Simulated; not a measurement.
**CH4BFO2: one molecule under many settings**

Aim: run CH4BFO2 under a spread of inputs, and see what each costs and gives.

Computed with an electronic-structure code, Gaussian basis. Level: the settings change from run to run.

**1. The molecule**

An earlier PBE0-D4 in a triple-zeta def2 set relaxation fixed the geometry.

9 atoms, charge 0, spin multiplicity 1.

Atoms are counted from 1 here; the program's logs count them from 0.

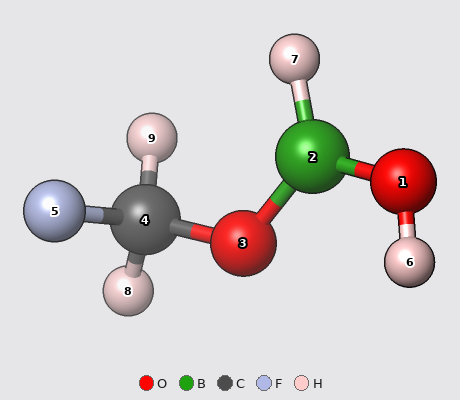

The geometry (oxygen red, boron green, carbon dark grey, fluorine light blue, hydrogen pink); atoms are numbered from 1 in the order of the file.

**2. SVWN5/def2-TZVP**

Set apart from the defaults: atoms shaken by 0.15 Å.

in.yaml

```yaml
crystal:
  periodic: [false, false, false]
  atoms:
    - {symbol: O, position_ang: [0.529479, 1.664157, 1.651981]}
    - {symbol: B, position_ang: [0.634820, 0.410731, 1.149786]}
    - {symbol: O, position_ang: [-0.366226, 0.250807, -0.223161]}
    - {symbol: C, position_ang: [-0.335649, -0.864571, -1.032212]}
    - {symbol: F, position_ang: [1.188101, -0.749175, -1.993351]}
    - {symbol: H, position_ang: [-0.057323, 2.339739, 1.311897]}
    - {symbol: H, position_ang: [0.942948, -0.525201, 1.581221]}
    - {symbol: H, position_ang: [-1.235119, -0.723231, -1.804616]}
    - {symbol: H, position_ang: [-0.143438, -1.466638, -0.143136]}
basis:
  gaussian: {orbitals: def2-TZVP}
hamiltonian: {xc: {name: SVWN5}}
output: {forces: true}
```

Command:

```console
$ dft run in.yaml --threads 2 --pin off --events-out ev --progress --plain --max-ram 4352MiB
```

The program printed (excerpt; [...] marks lines left out):

```text
Functional definition: SVWN5
  name "SVWN5"
  cite "Dirac, Proc. Camb. Phil. Soc. 26, 376 (1930) doi:10.1017/S0305004100016108"
  cite "Slater, Phys. Rev. 81, 385 (1951) doi:10.1103/PhysRev.81.385"
  cite "Vosko, Wilk & Nusair, Can. J. Phys. 58, 1200 (1980) doi:10.1139/p80-159"
[...]
983 factors; their error is unknown
[...]
mean field -8527.89968264 eV, -313.3945329190 hartree, gradient 3.4e-5 eV, S^2 0.000000; 0 other end points of the search recorded, 0 dependent functions left out
[...]
reference -8527.89971884 eV, -313.3945342493 hartree; 20, 20 occupied and 159, 159 virtual orbitals, 983 factors
Total energy: -8527.89971884 eV, -313.3945342493 hartree
Atom 0 at     0.529479     1.664157     1.651981 Å, force     1.301677    -2.561332     0.320521 eV/Å
Atom 1 at     0.634820     0.410731     1.149786 Å, force    -5.081582     4.798761    -4.463055 eV/Å
Atom 2 at    -0.366226     0.250807    -0.223161 Å, force     2.130404     1.350682     1.336795 eV/Å
Atom 3 at    -0.335649    -0.864571    -1.032212 Å, force     1.453565     3.625728     0.272346 eV/Å
Atom 4 at     1.188101    -0.749175    -1.993351 Å, force    -3.293741    -0.445963     1.966952 eV/Å
Atom 5 at    -0.057323     2.339739     1.311897 Å, force    -0.460217     0.262509    -0.827192 eV/Å
Atom 6 at     0.942948    -0.525201     1.581221 Å, force     1.736090    -3.194668     1.557873 eV/Å
Atom 7 at    -1.235119    -0.723231    -1.804616 Å, force     2.112500    -1.088055     1.301093 eV/Å
Atom 8 at    -0.143438    -1.466638    -0.143136 Å, force     0.101304    -2.747662    -1.465332 eV/Å
Dipole moment:    -0.520759     0.246825     0.651902 e Å
```

It took 1.3 s on 2 threads of Arm Neoverse V2, shared host; peak memory 0.39 GiB.

Largest force 8.293 eV/Å, dipole 4.18 D.

**3. B2GP-PLYP/6-31G**

Set apart from the defaults: multiplicity 3.

in.yaml

```yaml
crystal:
  periodic: [false, false, false]
  atoms:
    - {symbol: O, position_ang: [0.327236, 1.612800, 1.586982]}
    - {symbol: B, position_ang: [0.266610, 0.424639, 0.952892]}
    - {symbol: O, position_ang: [-0.295333, 0.359150, -0.295377]}
    - {symbol: C, position_ang: [-0.285366, -0.822466, -1.008114]}
    - {symbol: F, position_ang: [0.827894, -0.866052, -1.804111]}
    - {symbol: H, position_ang: [-0.024491, 2.335966, 1.057769]}
    - {symbol: H, position_ang: [0.685173, -0.554518, 1.497023]}
    - {symbol: H, position_ang: [-1.161639, -0.842627, -1.659076]}
    - {symbol: H, position_ang: [-0.251586, -1.693092, -0.345087]}
basis:
  gaussian: {orbitals: 6-31G}
magnetization: {spin_polarized: true, initial_magnetization: 2}
hamiltonian: {xc: {name: B2GP-PLYP}}
output: {forces: true}
```

Launched as before.

The program printed (excerpt; [...] marks lines left out):

```text
Functional definition: B2GP-PLYP
  name "B2GP-PLYP"
  cite "Karton, Tarnopolsky, Lamère, Schatz & Martin, J. Phys. Chem. A 112, 12868 (2008) doi:10.1021/jp801805p"
  cite "Becke, Phys. Rev. A 38, 3098 (1988) doi:10.1103/PhysRevA.38.3098"
  cite "Lee, Yang & Parr, Phys. Rev. B 37, 785 (1988) doi:10.1103/PhysRevB.37.785"
[...]
606 factors; integrals over basis functions are off by at most 2.4e-4 eV
[...]
mean field -8562.19209077 eV, -314.6547556736 hartree, gradient 2.1e-6 eV, S^2 2.012577; 8 other end points of the search recorded, 0 dependent functions left out
5 core orbitals not correlated: weight in the atoms' cores, before any rotation towards them, 1.000 or more for the frozen orbitals, at most 0.000 for the correlated occupied ones
reference -8562.19217266 eV, -314.6547586829 hartree; 16, 14 occupied and 32, 34 virtual orbitals, 606 factors
second order -15.28293176 eV of doubles, -0.00000000 eV of singles
[...]
Total energy: -8567.69402809 eV, -314.8569481408 hartree
Atom 0 at     0.327236     1.612800     1.586982 Å, force     0.000374     4.740623     1.817868 eV/Å
Atom 1 at     0.266610     0.424639     0.952892 Å, force     2.547103    -6.682499     3.120244 eV/Å
Atom 2 at    -0.295333     0.359150    -0.295377 Å, force    -2.009629     2.135715    -3.328789 eV/Å
Atom 3 at    -0.285366    -0.822466    -1.008114 Å, force    -1.764394    -2.168599    -0.280293 eV/Å
Atom 4 at     0.827894    -0.866052    -1.804111 Å, force     1.778726     0.123513    -1.202685 eV/Å
Atom 5 at    -0.024491     2.335966     1.057769 Å, force    -0.318770     1.102984    -0.168946 eV/Å
Atom 6 at     0.685173    -0.554518     1.497023 Å, force    -0.125575     0.279745    -0.247806 eV/Å
Atom 7 at    -1.161639    -0.842627    -1.659076 Å, force     0.008066     0.133252     0.179112 eV/Å
Atom 8 at    -0.251586    -1.693092    -0.345087 Å, force    -0.115900     0.335266     0.111295 eV/Å
Dipole moment:    -0.597225     0.235350    -0.395907 e Å
```

Wall time 7.5 s (2 threads of Arm Neoverse V2, shared host); peak memory 0.39 GiB.

Largest force 7.803 eV/Å, dipole 3.62 D, ⟨S²⟩ 2.013.

**4. LC-wPBE/def2-SVPD**

Edit in.yaml of step 3 so:

```diff
@@ -13,5 +13,4 @@
 basis:
-  gaussian: {orbitals: 6-31G}
-magnetization: {spin_polarized: true, initial_magnetization: 2}
-hamiltonian: {xc: {name: B2GP-PLYP}}
+  gaussian: {orbitals: def2-SVPD}
+hamiltonian: {xc: {name: LC-wPBE}}
 output: {forces: true}
```

Same command.

The program printed (excerpt; [...] marks lines left out):

```text
Functional definition: LC-wPBE
  name "LC-wPBE"
  cite "Vydrov & Scuseria, J. Chem. Phys. 125, 234109 (2006) doi:10.1063/1.2409292"
  cite "Heyd & Scuseria, J. Chem. Phys. 120, 7274 (2004) doi:10.1063/1.1668634"
  cite "Ernzerhof & Perdew, J. Chem. Phys. 109, 3313 (1998) doi:10.1063/1.476928"
  cite "Perdew, Burke & Ernzerhof, Phys. Rev. Lett. 77, 3865 (1996) doi:10.1103/PhysRevLett.77.3865"
  parent pbe
[...]
1139 factors; their error is unknown
564 factors; integrals over basis functions are off by at most 3.9e-5 eV
[...]
mean field -8581.15174653 eV, -315.3515101714 hartree, gradient 2.5e-5 eV, S^2 0.000000; 0 other end points of the search recorded, 0 dependent functions left out
[...]
reference -8581.15174654 eV, -315.3515101717 hartree; 20, 20 occupied and 121, 121 virtual orbitals, 1139 factors
Total energy: -8581.15174654 eV, -315.3515101717 hartree
Atom 0 at     0.327236     1.612800     1.586982 Å, force    -0.014247     0.036370    -0.020341 eV/Å
Atom 1 at     0.266610     0.424639     0.952892 Å, force     0.001625     0.103988     0.054758 eV/Å
Atom 2 at    -0.295333     0.359150    -0.295377 Å, force     0.007849    -0.076186    -0.034827 eV/Å
Atom 3 at    -0.285366    -0.822466    -1.008114 Å, force    -0.000313     0.232214     0.032528 eV/Å
Atom 4 at     0.827894    -0.866052    -1.804111 Å, force     0.090018    -0.019054    -0.061830 eV/Å
Atom 5 at    -0.024491     2.335966     1.057769 Å, force    -0.014813     0.078215    -0.001905 eV/Å
Atom 6 at     0.685173    -0.554518     1.497023 Å, force     0.061197    -0.174763     0.061414 eV/Å
Atom 7 at    -1.161639    -0.842627    -1.659076 Å, force    -0.152015    -0.025744    -0.140826 eV/Å
Atom 8 at    -0.251586    -1.693092    -0.345087 Å, force     0.020699    -0.155040     0.111028 eV/Å
Dipole moment:    -0.371375    -0.041470    -0.033018 e Å
```

It took 2.2 s on 2 threads of Arm Neoverse V2, shared host; peak memory 0.39 GiB.

Largest force 0.234 eV/Å, dipole 1.80 D.

**5. BHLYP/def2-SVP**

Set apart from the defaults: D4 dispersion, high accuracy, the search for lower states set to off.

Edit in.yaml of step 4 so:

```diff
@@ -13,4 +13,6 @@
 basis:
-  gaussian: {orbitals: def2-SVPD}
-hamiltonian: {xc: {name: LC-wPBE}}
+  gaussian: {orbitals: def2-SVP}
+hamiltonian: {xc: {name: BHLYP}, dispersion: d4}
+accuracy: high
+scf: {lower_state_search: off}
 output: {forces: true}
```

Launched as before.

The program printed (excerpt; [...] marks lines left out):

```text
Functional definition: BHLYP
  name "BHLYP"
  cite "Becke, J. Chem. Phys. 98, 1372 (1993) doi:10.1063/1.464304"
  cite "Becke, Phys. Rev. A 38, 3098 (1988) doi:10.1103/PhysRevA.38.3098"
  cite "Lee, Yang & Parr, Phys. Rev. B 37, 785 (1988) doi:10.1103/PhysRevB.37.785"
[...]
2107 factors; integrals over basis functions are off by at most 3.1e-9 eV
[...]
mean field -8581.34560183 eV, -315.3586342223 hartree, gradient 9.9e-8 eV, S^2 0.000000; 0 other end points of the search recorded, 0 dependent functions left out
[...]
reference -8581.34562699 eV, -315.3586351470 hartree; 20, 20 occupied and 70, 70 virtual orbitals, 2107 factors
Total energy: -8581.47748064 eV, -315.3634806793 hartree
Atom 0 at     0.327236     1.612800     1.586982 Å, force    -0.145756    -0.174434    -0.420297 eV/Å
Atom 1 at     0.266610     0.424639     0.952892 Å, force    -0.118411     0.495112    -0.110717 eV/Å
Atom 2 at    -0.295333     0.359150    -0.295377 Å, force     0.158855    -0.457134     0.210294 eV/Å
Atom 3 at    -0.285366    -0.822466    -1.008114 Å, force     0.520489     0.377946    -0.270072 eV/Å
Atom 4 at     0.827894    -0.866052    -1.804111 Å, force    -0.499023     0.018499     0.397335 eV/Å
Atom 5 at    -0.024491     2.335966     1.057769 Å, force     0.121891    -0.254099     0.176286 eV/Å
Atom 6 at     0.685173    -0.554518     1.497023 Å, force     0.010360    -0.017185     0.012299 eV/Å
Atom 7 at    -1.161639    -0.842627    -1.659076 Å, force    -0.003077    -0.027604     0.033011 eV/Å
Atom 8 at    -0.251586    -1.693092    -0.345087 Å, force    -0.045329     0.038899    -0.028138 eV/Å
Dipole moment:    -0.377830    -0.024174    -0.036567 e Å
Checks for a lower state left out: stability, starts, cluster_reference, orbital_swaps, neighbouring_geometries, increment
```

Run time: 3.3 s. Hardware: 2 threads of Arm Neoverse V2, shared host; peak memory 0.39 GiB.

Largest force 0.698 eV/Å, dipole 1.83 D.

**6. LC-wPBE/cc-pVDZ**

This run has multiplicity 3, finite nuclei.

Edit in.yaml of step 5 so:

```diff
@@ -13,6 +13,4 @@
 basis:
-  gaussian: {orbitals: def2-SVP}
-hamiltonian: {xc: {name: BHLYP}, dispersion: d4}
-accuracy: high
-scf: {lower_state_search: off}
-output: {forces: true}
+  gaussian: {orbitals: cc-pVDZ, nuclear_model: gaussian}
+magnetization: {spin_polarized: true, initial_magnetization: 2}
+hamiltonian: {xc: {name: LC-wPBE}}
```

The command is unchanged.

The program printed (excerpt; [...] marks lines left out):

```text
Functional definition: LC-wPBE
  name "LC-wPBE"
  cite "Vydrov & Scuseria, J. Chem. Phys. 125, 234109 (2006) doi:10.1063/1.2409292"
  cite "Heyd & Scuseria, J. Chem. Phys. 120, 7274 (2004) doi:10.1063/1.1668634"
  cite "Ernzerhof & Perdew, J. Chem. Phys. 109, 3313 (1998) doi:10.1063/1.476928"
  cite "Perdew, Burke & Ernzerhof, Phys. Rev. Lett. 77, 3865 (1996) doi:10.1103/PhysRevLett.77.3865"
  parent pbe
[...]
972 factors; their error is unknown
302 factors; integrals over basis functions are off by at most 2.1e-5 eV
[...]
mean field -8578.87815454 eV, -315.2679572069 hartree, gradient 1.1e-5 eV, S^2 2.005052; 8 other end points of the search recorded, 0 dependent functions left out
reference -8578.87815455 eV, -315.2679572072 hartree; 21, 19 occupied and 69, 71 virtual orbitals, 972 factors
Total energy: -8578.87815455 eV, -315.2679572072 hartree
```

It took 9.5 s on 2 threads of Arm Neoverse V2, shared host; peak memory 0.39 GiB.

⟨S²⟩ 2.005.

(Continued in part 2 of 2.)
